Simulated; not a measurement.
# Density of states and valence spectrum of IrO₂

IrO₂ in the tetragonal space group P4₂/mnm; a = 4.505 Å and c = 3.159 Å. Calculated with the PBE functional (a plane-wave cutoff of 420 eV and 6 × 6 × 8 k-points); the density of states was taken on 10 × 10 × 14 k-points. Each shell's density of states is weighted with its atomic cross section and its angular factor (linearly polarised light, analyser at 30°) and broadened (Gaussian of 0.1 eV, Lorentzian of 0.2 eV growing by 0.08 eV per eV of depth).

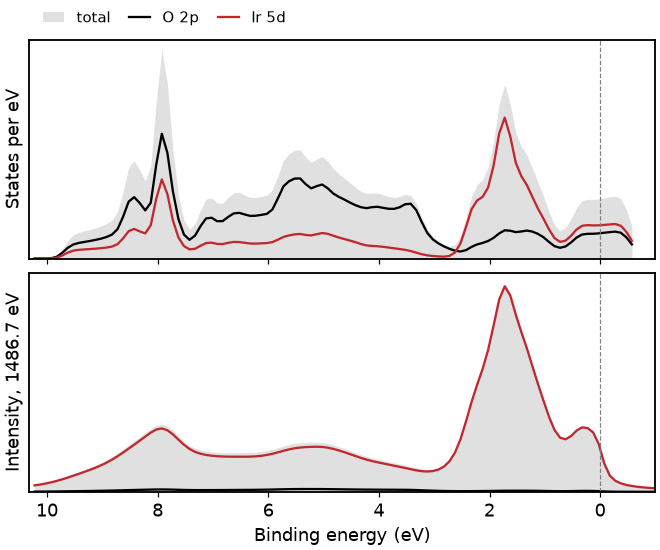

Of the filled states in the plot 40 % are Ir 5d, but they give 95 % of the intensity that these states yield at 1486.7 eV, since their cross section per electron is the larger one. In the plot the spectrum peaks at 0.3 eV (Ir 5d, 98 %), 1.7 eV (Ir 5d, 99 %), 5.2 eV (Ir 5d, 91 %) and 7.9 eV (Ir 5d, 94 %).

Kohn–Sham levels stand in for ionisation energies here, which is an approximation. The run has no spin–orbit coupling, which matters for Ir.

Run time: 69 s on 2 threads of Arm Neoverse V2, shared host (SCF, bands and DOS, PBE, spin-polarised, IrO2, 6 atoms, k-mesh 6×6×8, cutoff 420 eV, dense mesh 10×10×14).
